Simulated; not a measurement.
# As_S in CaLa2S4 (I-42d): charge-transition levels and formation energies, part 2 of 2

Wanted: the transition levels of a substitutional impurity in CaLa2S4 (I-42d), from a cell of 28 host atoms with 1 S taken out and 1 As put in.

Place-levels on PBEsol runs: charge-transition levels and formation energies with image-charge correction and potential alignment at the atomic sites; PAW set soft_1.

So far. Step 5 (Placing the levels, PBEsol, k-mesh 1x1x1 quarter point): Under PBEsol the gap is 1.93 eV, (0/−1) 0.72 eV; the stage before (PBEsol, at other k-points) gave a gap of 1.93 eV and levels within 0.43 eV of these. Step 6 (place-levels, PBEsol, k-mesh 1x1x1 zone corner): Under PBEsol the gap is 1.93 eV, (0/−1) 0.40 eV; the stage before (PBEsol, at other k-points) gave a gap of 1.93 eV and levels within 0.32 eV of these.

### 7. Placing the levels, PBEsol, k-mesh 2x2x2 Gamma

The energy is taken again at a 2×2×2 Γ-centred mesh, on the same structure.

Input file qm1.s3/input.yaml:

```yaml
crystal:
  checkpoint: "../qm1.relax.run"
  host: checkpoint
total_charge: -1
basis:
  ecutwfc: 420
  xc_grid: 2
hamiltonian:
  xc: pbesol
  pseudopotentials: { kind: paw, paw: { folder: soft_1 }, xc_functional: pbe }
kpoints:
  mp_grid: { grid: [2, 2, 2] }
scf:
  occupations: { method: fermi_dirac, width: 0.01 }
  max_iter: 60
output:
  forces: true
  eigenvalues: true
  charged_corrections:
    epsilon: [7.84, 7.84, 7.91]
    static_epsilon: [19.33, 19.33, 21.07]
    defect_position: [0.822549, 0.574633, 0.550557]
checkpoint:
  read: "../qm1.relax.run"
  write: "../qm1.s3.run"
  compress: false
  write_wavefunctions: false
  write_every: 100000
```

The job ended after 8 s (4 threads of Intel Xeon 6975P-C (Granite Rapids), shared host; peak memory 2.4 GiB; 30 s of CPU time).

Input file levels.s3.yaml:

```yaml
host:
  run: host.s3.run
  levels_from: { run: edges.s3.run }
states: [qm1.s3.run, q0_M1.s3.run]
geometry_from:
  qm1.s3.run: qm1.relax.run
  q0_M1.s3.run: q0_M1.relax.run
  host.s3.run: host.relax.run
chemical_potentials:
  S:
    energy: -884.879195
    dataset: "<sha256 of the dataset>"
  As:
    energy: -4813.029612
    dataset: "<sha256 of the dataset>"
```

Command:

```bash
dft place-levels levels.s3.yaml -- --threads 4 --pin off --max-ram 15073MiB
```

Numbers of over 12 decimals in the logs are rounded to 6 here.

Log:

```text
(0/-1) 0.755 eV above the valence edge, 1.170 eV under the conduction edge
formation energy of charge 0: +2.866 eV with the Fermi level at the valence edge
formation energy of charge -1: +3.622 eV with the Fermi level at the valence edge
[...]
[... the lines on each state left out ...]
```

Run time: 0.1 s. Hardware: 4 threads.

Under PBEsol the gap is 1.93 eV, (0/−1) 0.76 eV; the stage before (PBEsol, at other k-points) gave a gap of 1.93 eV and levels within 0.36 eV of these.

### 8. Placing the levels, PBEsol, k-mesh 3x3x3 Gamma

The energy is taken again at a 3×3×3 Γ-centred mesh, on the same structure.

qm1.s4/input.yaml, as its differences from qm1.s3/input.yaml of step 7:

```diff
@@ -11,3 +11,3 @@
 kpoints:
-  mp_grid: { grid: [2, 2, 2] }
+  mp_grid: { grid: [3, 3, 3] }
 scf:
@@ -24,3 +24,3 @@
   read: "../qm1.relax.run"
-  write: "../qm1.s3.run"
+  write: "../qm1.s4.run"
   compress: false
```

Run time: 25 s. Hardware: 4 threads; peak memory 2.5 GiB; 97 s of CPU time.

Input file levels.s4.yaml:

```yaml
host:
  run: host.s4.run
  levels_from: { run: edges.s4.run }
states: [qm1.s4.run, q0_M1.s4.run]
geometry_from:
  qm1.s4.run: qm1.relax.run
  q0_M1.s4.run: q0_M1.relax.run
  host.s4.run: host.relax.run
chemical_potentials:
  S:
    energy: -884.879195
    dataset: "<sha256 of the dataset>"
  As:
    energy: -4813.029612
    dataset: "<sha256 of the dataset>"
```

Command:

```bash
dft place-levels levels.s4.yaml -- --threads 4 --pin off --max-ram 15073MiB
```

Log:

```text
(0/-1) 0.737 eV above the valence edge, 1.189 eV under the conduction edge
formation energy of charge 0: +2.882 eV with the Fermi level at the valence edge
formation energy of charge -1: +3.618 eV with the Fermi level at the valence edge
[...]
[... the lines on each state left out ...]
```

The job ended after 0.1 s (4 threads).

Under PBEsol the gap is 1.93 eV, (0/−1) 0.74 eV; the stage before (PBEsol, at other k-points) gave a gap of 1.93 eV and levels within 0.02 eV of these.

### 9. Side by side

Levels between neighbouring charges, in eV above each run's own valence top:

```
                            gap (eV)  (0/−1)  CPU time a state at this stage (restarts are quicker than cold starts)
PBEsol, 2×2×2 shifted mesh      1.93    0.72                                                                    40 s
        k-mesh 1x1x1 Gamma      1.93    1.15                                                                   8.4 s
k-mesh 1x1x1 quarter point      1.93    0.72                                                                    16 s
  k-mesh 1x1x1 zone corner      1.93    0.40                                                                   9.4 s
        k-mesh 2x2x2 Gamma      1.93    0.76                                                                    55 s
        k-mesh 3x3x3 Gamma      1.93    0.74                                                                 2.8 min
```

Cost of the single points in the series (mean over the states), on Intel Xeon 6975P-C (Granite Rapids), shared host:

```
                   setting  threads  wall time  peak memory (GiB)  SCF cycles  plane waves
        k-mesh 1x1x1 Gamma        4      2.6 s               0.95           8        12245
k-mesh 1x1x1 quarter point        4      4.6 s                1.3           6        12245
  k-mesh 1x1x1 zone corner        4      2.8 s                1.3           8        12245
        k-mesh 2x2x2 Gamma        4       14 s                2.8           6        12245
        k-mesh 3x3x3 Gamma        4       44 s                3.2           6        12245
```

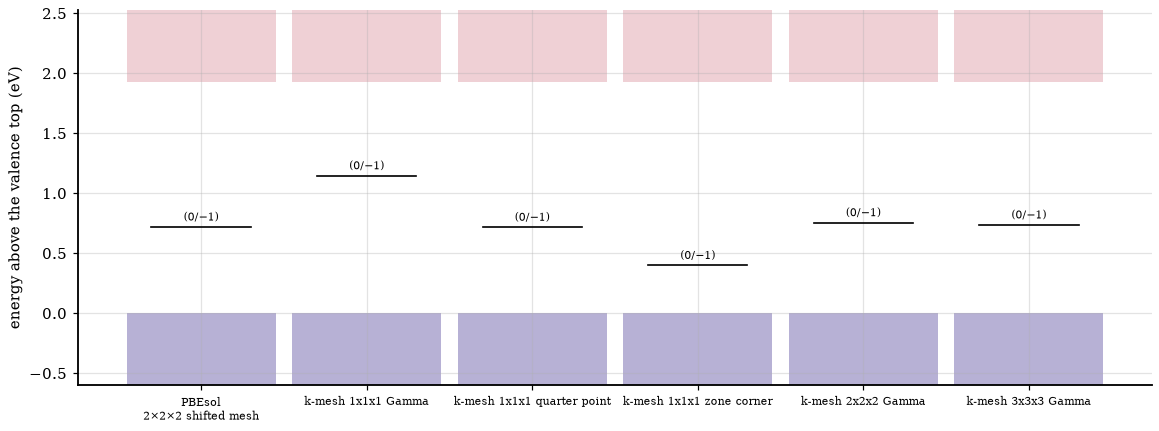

Levels between stable charges at each rung, each against its own band edges (shaded).

### 10. What came out

| Item | Value |
| --- | --- |
| gap of the host | 1.93 eV (PBEsol) |
| level (0/minus 1) | 0.72 eV above the valence top |
| lowest of the charges placed, just above the valence top (0.02 eV) | 0 |
| lowest of the charges placed, just below the conduction bottom (0.02 eV) | −1 |
| lowest formation energy at mid-gap of the charges run, elemental references | 2.65 eV |

**Reading.** Of the charges placed (−1 and 0), the lowest changes at 0.72 eV (0/−1) above the valence top, in a gap of 1.93 eV. Charges above 0 and below −1 were not placed, so these runs say nothing of levels that involve them. States placed: 0 at 1 μB; −1 at 0 μB. Other spin states or structures, where not listed, weren't placed. Against the last setting (k-mesh 3x3x3 Gamma) the levels differ by up to 0.41 eV at k-mesh 1x1x1 Gamma, 0.02 eV at k-mesh 1x1x1 quarter point, 0.34 eV at k-mesh 1x1x1 zone corner, 0.02 eV at k-mesh 2x2x2 Gamma; coarse members of the series are not the defect's levels. As is taken at its element; compounds, which aren't counted here, bound the chemical potentials and would shift these formation energies. What this leaves open: the images are only 8.5 Å apart; PBEsol makes the gap too small and tends to spread out bound carriers; spin–orbit coupling, which can matter with heavy atoms, is left out.

[Logs are printed without paths, hosts, clocks, repeated set-up lines and the standing remarks that a program may print on its own settings, such as how far it seeks lower states.]

[Hosts, paths, dates, database ids (printed as entryN), source tags and the programs' standing remarks are cut or masked in the printed files.]

[Where a table of states has a column of steps, it counts the stored structures, which are thinned; the runs took as many ionic steps or more.]

[A defect's name tells the site on which it was built; relaxed atoms can leave that site.]

[For some hosts the program warned that the k-mesh of the response run may be too coarse for force constants and the static dielectric constant; such warnings are not shown here.]
